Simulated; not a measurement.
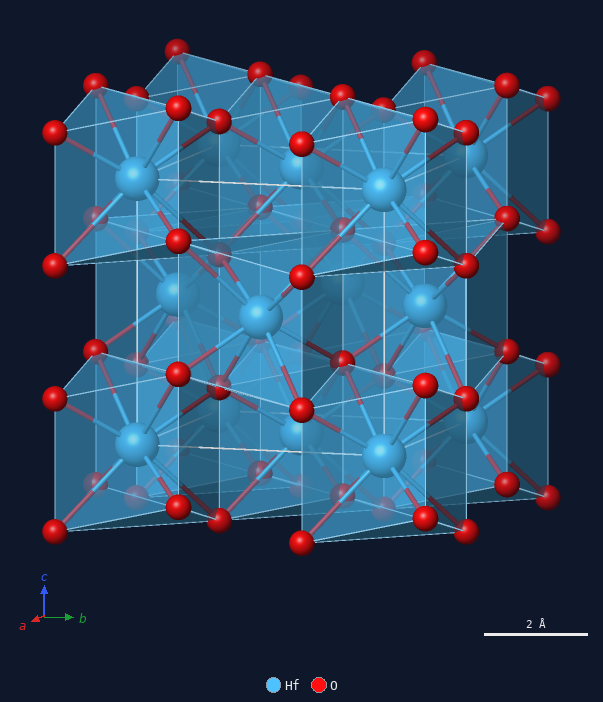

**Figure 1.** The structure as given in the input (polyhedral view of the cell of the calculation, seen slightly off an axis; polyhedra are completed across the faces of the cell). An atom can appear more than once, as a periodic image.

HfO2: single-point calculation

- system: HfO2 (P4₂/nmc, 12 atoms in the cell)
- method: DFT, PBE, plane waves, PAW, Ueff = 5 eV on Hf d, no spin polarisation

The structure derives from a Materials Project entry. Figures and captions count atoms from 1; the log counts them from 0 in places.

### The input
```yaml
crystal:
  lattice:
    - [3.6043047906, -3.6043047906, 0.0]
    - [3.6043047906, 3.6043047906, 0.0]
    - [0.0, 0.0, 5.2639670838]
  atoms:
    - { symbol: Hf, position: [0.0, 0.5, 0.5] }
    - { symbol: Hf, position: [0.5, 0.0, 0.5] }
    - { symbol: Hf, position: [0.0, 0.0, 0.0] }
    - { symbol: Hf, position: [0.5, 0.5, 0.0] }
    - { symbol: O, position: [0.25, 0.75, 0.6932521158] }
    - { symbol: O, position: [0.75, 0.25, 0.6932521158] }
    - { symbol: O, position: [0.25, 0.25, 0.8067478842] }
    - { symbol: O, position: [0.75, 0.75, 0.8067478842] }
    - { symbol: O, position: [0.75, 0.75, 0.3067478842] }
    - { symbol: O, position: [0.25, 0.25, 0.3067478842] }
    - { symbol: O, position: [0.75, 0.25, 0.1932521158] }
    - { symbol: O, position: [0.25, 0.75, 0.1932521158] }
basis:
  ecutwfc: 420
kpoints:
  mp_grid: { grid: [6, 6, 4] }
hamiltonian:
  xc: pbe
  hubbard: { sites: [{ species: Hf, l: d, u_eff: 5.0 }], double_counting: fll }
scf:
  occupations: { method: gaussian, width: 0.02 }
  initial_density: { chi_scale: 0.1 }
output:
  forces: true
  eigenvalues: true
  stress: true
```

Hardware: 2 threads of Intel Xeon @ 2.50GHz (Skylake/Cascade Lake), 192 GiB of memory available, shared host.

Launch command:
```bash
dft run input.yaml --threads 2 --pin off --max-ram 5120MiB --backend cpu --events-out ev --progress --plain --runs-dir out
```

### What the program printed
```
Hf: projections on atomic orbitals take those of the free atom [Kr 4d10] 4f14 5s2 5p6 5d2 6s2, of charge +0.00 (hamiltonian.pseudopotentials.projection_atoms); the dataset's partial waves leave at most 4.9e-5 of an orbital's norm unspanned inside its sphere
O: projections on atomic orbitals take those of the free atom [He] 2s2 2p4, of charge +0.00 (hamiltonian.pseudopotentials.projection_atoms); the dataset's partial waves leave at most 1.9e-8 of an orbital's norm unspanned inside its sphere
Engine: dft, x86_64-unknown-linux-gnu
Pseudopotentials: kind: paw
Pseudopotential: Hf, paw, valence charge 26, recommended cutoff 420 eV (normal), Hf.paw
Pseudopotential: O, paw, valence charge 6, recommended cutoff 420 eV (normal), O.paw
Functional definition: PBE
  parameter kappa = 0.804
  parameter beta = 0.06672455060314922
  exchange = pbe_x(kappa = kappa, mu = beta*pi^2/3)
  correlation = pbe_c(beta = beta)
Crystal: 12 atoms, lattice volume = 136.769 Å³
Basis set: ecut = 420 eV, 2649 PW (Γ), exchange–correlation on 72×72×72 points (8 copies of the dense FFT grid, shifted against one another)
Bands: 92, of which v1, the nominal top of the filled ones, is band 76 counted from 1 (75 counted from 0)
Symmetry: 32 space group operations
Space group: P42/nmc (ITA 137), of the structure as read, at distance tolerance 5.2e-5 Å
k-points: 30 of 144
Non-local potential: Hf, projectors of the file, l = 0: 3, l = 1: 2, l = 2: 2, l = 3: 3
Non-local potential: O, projectors of the file, l = 0: 2, l = 1: 2, l = 2: 1
PAW form: soft (Blöchl's): semilocal exchange-correlation on the pseudo side does not see the compensation charge
PAW one-centre angular grid: Hf, 590 points (default); XC on 64 Gauss nodes
PAW one-centre angular grid: O, 110 points (default); XC on 64 Gauss nodes
Initial density: superposition of atomic densities (chi_scale 0.1, normalization cell, long waves kept (reshape's long-wave potential 0.00 eV rms))
Initial wavefunctions: pseudopotential atomic-orbital guess
Functional: x = pbe(κ = 0.804, μ = 0.2195149727645171), c = pbe(β = 0.06672455060314922)
SCF iter   1: F=—  HF=-67431.172627 eV  |F-HF|=—  |Δ(HF+E_count)|=         —  Δρ=7.57e-2  dr2=5.68e0  ethr=3.10e-3  ⟨swp⟩=5.9  Hψ=8199  notcnv=0  defer=9
preconditioner: auto → Resta (q_TF=auto, 2.777 Å⁻¹)  ε∞=4.7  [insulator: Δε(μ)=4.995 eV  Ē_g=19.940 eV  σ=0.020 eV  W_gap=1.00  n_scr=56 (ndim 8)  ℏωp=38.1 eV  f_vac=0.002  D(μ)=0.00/eV (n_scr^D=0)  ε∞_Penn≈4.7]
SCF iter   2: F=—  HF=-67430.243308 eV  |F-HF|=—  |Δ(HF+E_count)|=   9.29e-1  Δρ=4.15e-2  dr2=1.73e0  ethr=3.10e-3  ⟨swp⟩=3.0  Hψ=5761  notcnv=0  defer=245
SCF iter   3: F=—  HF=-67430.154694 eV  |F-HF|=—  |Δ(HF+E_count)|=   8.86e-2  Δρ=1.28e-2  dr2=2.32e-1  ethr=1.14e-3  ⟨swp⟩=2.0  Hψ=4311  notcnv=0  defer=245
SCF iter   4: F=—  HF=-67429.996277 eV  |F-HF|=—  |Δ(HF+E_count)|=   1.58e-1  Δρ=6.01e-3  dr2=4.76e-2  ethr=1.53e-4  ⟨swp⟩=2.9  Hψ=5150  notcnv=0  defer=245
SCF iter   5: F=—  HF=-67430.021926 eV  |F-HF|=—  |Δ(HF+E_count)|=   2.56e-2  Δρ=4.08e-3  dr2=1.54e-2  ethr=3.13e-5  ⟨swp⟩=2.1  Hψ=4554  notcnv=0  defer=245
SCF iter   6: F=—  HF=-67430.021382 eV  |F-HF|=—  |Δ(HF+E_count)|=   5.44e-4  Δρ=6.78e-4  dr2=6.56e-4  ethr=1.02e-5  ⟨swp⟩=2.0  Hψ=4546  notcnv=0  defer=245
SCF iter   7: F=—  HF=-67430.022787 eV  |F-HF|=—  |Δ(HF+E_count)|=   1.41e-3  Δρ=3.03e-4  dr2=9.54e-5  ethr=4.31e-7  ⟨swp⟩=2.1  Hψ=4858  notcnv=0  defer=244
SCF iter   8: F=—  HF=-67430.022929 eV  |F-HF|=—  |Δ(HF+E_count)|=   1.41e-4  Δρ=4.33e-5  dr2=1.81e-6  ethr=6.28e-8  ⟨swp⟩=2.1  Hψ=4572  notcnv=0  defer=243
SCF iter   9: F=-67430.022933 eV  HF=-67430.022933 eV  |F-HF|=2.04e-7  |Δ(HF+E_count)|=   4.21e-6  Δρ=1.06e-5  dr2=6.86e-8  ethr=6.58e-11  ⟨swp⟩=10.3  Hψ=15559  notcnv=0
SCF 1 converged in 9 iterations: F = -67430.022933 eV  dr2 = 6.86e-8
  greatest PAW one-centre occupation: 0.999 electrons in one spin orbital (limit 2), on the Hf atom at site 3 (counted from 0), in its partial waves of l = 0
SCF converged after 9 iterations
Free energy (F): -67430.022933 eV
Harris-Foulkes:  -67430.022933 eV  (|F-HF|=2.04e-7)
Internal energy: -67430.022933 eV  (E = F + TS)
E sigma→0 (E₀):  -67430.022933 eV
Fermi energy:    17.547160 eV
--- Per-component energies (eV) ---
  E_band       = 54.763402
  E_kinetic    = 3087.866800
  E_local      = -23674.982592  (includes V_loc(G=0)·N_el)
  E_nonlocal   = -4587.138313
  E_hartree    = 10810.659052
  E_xc         = -1791.976553
  E_vxc        = -1819.881649  (∫ρ·V_xc dr)
  E_hubbard    = 15.328636  (on-site DFT+U / exact-exchange correction)
  E_vhub       = 11.312268  (the Hubbard potential's part of the band-sum identity)
  E_paw        = -28973.247517  (= ΣΔE_a)
  E_vpaw       = 5416.267145  (= ΣTr[D̂ρ^β])
  E_aug_tail   = 0.020261  (compensation charges beyond the density's cutoff)
  E_ewald      = -22316.552707
  E_smearing   = -0.000000  (= −TS)
  E_closure    = -0.000000  (closes the sum)
  Σ components = -67430.022933   (vs F -67430.022933, Δ=0.00e0)
--- Forces (eV/Å), atoms counted from 1 ---
  atom   1  Hf     0.00000000     0.00000000     0.00000000
  atom   2  Hf     0.00000000     0.00000000     0.00000000
  atom   3  Hf     0.00000000    -0.00000000     0.00000000
  atom   4  Hf     0.00000000    -0.00000000    -0.00000000
  atom   5  O     -0.00000000     0.00000000     0.35085269
  atom   6  O     -0.00000000     0.00000000     0.35085269
  atom   7  O      0.00000000     0.00000000    -0.35085269
  atom   8  O      0.00000000     0.00000000    -0.35085269
  atom   9  O     -0.00000000    -0.00000000    -0.35085269
  atom  10  O     -0.00000000    -0.00000000    -0.35085269
  atom  11  O      0.00000000    -0.00000000     0.35085269
  atom  12  O      0.00000000    -0.00000000     0.35085269
  max |Σ_I F_I| component: 1.11e-16 eV/Å
--- Stress (GPa, compression-positive) ---
        7.935294       0.000000       0.000000
        0.000000       7.935294       0.000000
        0.000000       0.000000       6.051177
  P = ⅓ Tr σ = 7.3073 GPa (73.073 kbar)
--- Band table (eV; the first three rows and the last of 30) ---
  k-point 0: bands = ["-46.4229", "-46.3991", "-46.3990", "-46.3990", "-15.3418", "-15.3317", "-15.3317", "-15.1010", "-15.1010", "-15.0902", "-15.0902", "-15.0291", "-15.0291", "-15.0089", "-14.9409", "-14.9409", "-3.1563", "-1.3569", "-1.3232", "-1.1750", "-1.1750", "-1.1578", "-1.1578", "-0.8251", "3.6922", "3.6922", "3.6968", "3.6968", "3.7001", "3.7001", "3.7015", "3.7040", "3.7040", "3.7059", "3.7059", "3.7135", "3.7135", "3.7185", "3.7185", "3.7237", "3.7375", "3.7389", "3.7389", "3.7437", "3.7437", "3.7445", "3.7500", "3.7500", "3.7539", "3.7835", "3.7835", "3.9289", "9.5453", "9.5453", "9.9259", "10.4089", "10.6861", "10.6861", "11.8748", "11.8748", "11.9751", "11.9751", "12.1516", "12.1516", "13.5772", "13.5772", "13.8660", "13.8660", "14.1676", "14.1676", "14.2233", "14.2548", "14.2548", "14.6366", "14.7264", "14.7264", "20.2993", "20.5290", "20.6550", "21.3169", "21.3169", "21.9061", "21.9061", "21.9390", "21.9607", "22.1963", "22.1963", "22.4705", "22.6154", "22.6154", "24.0474", "24.0474"]
  k-point 1: bands = ["-46.4200", "-46.4021", "-46.4021", "-46.4010", "-15.2954", "-15.2921", "-15.2921", "-15.1313", "-15.1313", "-15.0877", "-15.0877", "-15.0607", "-15.0157", "-15.0157", "-14.9534", "-14.9534", "-2.9273", "-1.6732", "-1.2441", "-1.1452", "-1.1452", "-1.1436", "-1.1436", "-0.8747", "3.6926", "3.6926", "3.6980", "3.6980", "3.6990", "3.6990", "3.7019", "3.7056", "3.7056", "3.7063", "3.7063", "3.7110", "3.7110", "3.7178", "3.7178", "3.7268", "3.7378", "3.7378", "3.7385", "3.7414", "3.7484", "3.7484", "3.7512", "3.7512", "3.7609", "3.7789", "3.7789", "3.8926", "9.8173", "9.8173", "10.4527", "10.8103", "10.8103", "10.9107", "11.4704", "11.4704", "11.8214", "11.8214", "12.2383", "12.2383", "13.4229", "13.6082", "13.6082", "13.7634", "13.7634", "13.7790", "13.8353", "13.8353", "14.5835", "14.5835", "14.7603", "14.7603", "20.6070", "20.8154", "21.0631", "21.4692", "21.4692", "21.7161", "21.8899", "21.8899", "22.1024", "22.2289", "22.2289", "22.5286", "22.5286", "23.2795", "24.1017", "24.1017"]
  k-point 2: bands = ["-46.4094", "-46.4094", "-46.4052", "-46.4052", "-15.2076", "-15.2076", "-15.2076", "-15.2076", "-15.1810", "-15.1810", "-15.0853", "-15.0853", "-14.9863", "-14.9863", "-14.9820", "-14.9820", "-2.3355", "-2.3355", "-1.1252", "-1.1252", "-1.1252", "-1.1252", "-1.0522", "-1.0522", "3.6931", "3.6931", "3.6976", "3.6976", "3.6993", "3.6993", "3.7070", "3.7070", "3.7079", "3.7079", "3.7079", "3.7079", "3.7138", "3.7138", "3.7173", "3.7173", "3.7341", "3.7341", "3.7370", "3.7370", "3.7464", "3.7464", "3.7662", "3.7662", "3.7662", "3.7662", "3.8198", "3.8198", "10.4037", "10.4037", "10.7498", "10.7498", "11.0437", "11.0437", "11.4322", "11.4322", "11.8131", "11.8131", "12.2094", "12.2094", "12.9363", "12.9363", "12.9363", "12.9363", "13.5083", "13.5083", "14.0443", "14.0443", "14.7556", "14.7556", "14.7950", "14.7950", "21.2186", "21.2186", "21.2356", "21.2356", "21.7135", "21.7135", "21.7861", "21.7861", "22.3477", "22.3477", "22.3477", "22.3477", "23.0184", "23.0184", "24.2099", "24.2099"]
  k-point 29: bands = ["-46.3903", "-46.3903", "-46.3903", "-46.3903", "-15.3203", "-15.3203", "-15.3203", "-15.3203", "-15.0434", "-15.0434", "-15.0434", "-15.0434", "-14.9737", "-14.9737", "-14.9737", "-14.9737", "-1.7559", "-1.7559", "-1.7559", "-1.7559", "-1.1010", "-1.1010", "-1.1010", "-1.1010", "3.6906", "3.6906", "3.6906", "3.6906", "3.6988", "3.6988", "3.6988", "3.6988", "3.7105", "3.7105", "3.7105", "3.7105", "3.7334", "3.7334", "3.7334", "3.7334", "3.7349", "3.7349", "3.7349", "3.7349", "3.7541", "3.7541", "3.7541", "3.7541", "3.7824", "3.7824", "3.7824", "3.7824", "11.2065", "11.2065", "11.2065", "11.2065", "11.6461", "11.6461", "11.6461", "11.6461", "11.8755", "11.8755", "11.8755", "11.8755", "12.9492", "12.9492", "12.9492", "12.9492", "13.4216", "13.4216", "13.4216", "13.4216", "13.8605", "13.8605", "13.8605", "13.8605", "21.0099", "21.0099", "21.0099", "21.0099", "21.3792", "21.3792", "21.3792", "21.3792", "22.3749", "22.3749", "22.3749", "22.3749", "24.5304", "24.5304", "24.5304", "24.5304"]
Occupation matrices written to [file]
```

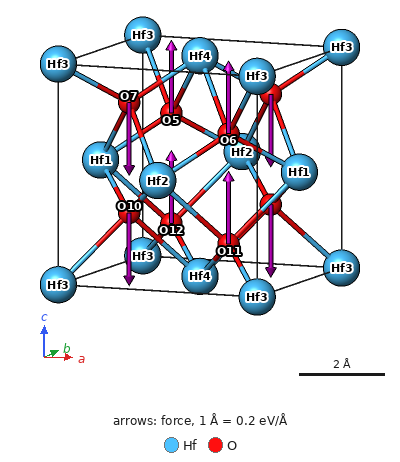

**Figure 2.** Forces on the atoms as pink arrows (ball-and-stick view of the cell of the calculation, seen slightly off an axis; atoms are numbered from 1 in the order of the input). The largest act on all 8 O atoms (0.35 eV/Å). The geometry is not a stationary point of this energy.

### Results in brief

| quantity | value |
| --- | --- |
| outcome | converged |
| space group (tolerance 0.01 Å) | P4₂/nmc (137) |
| electrons treated | 152 |
| free energy | −67430.0229 eV |
| Fermi energy | 17.547 eV |
| gap on the k-point mesh | 5.50 eV |
| pressure | 7.31 GPa |
| largest force (length of the vector) | 0.351 eV/Å |
| wall time | 35 s (CPU time 67 s) |
| peak memory | 0.87 GiB |

Settings chosen away from the usual ones: scf.initial_density.chi_scale set to 0.1; hamiltonian.hubbard set to {"sites": [{"species": "Hf", "l": "d", "u_eff": 5.0}], "double_counting": "fll"}. Spin–orbit coupling is left out, which matters for Hf. The cell is under a pressure of 7.3 GPa at this level, so it is not at its equilibrium volume.
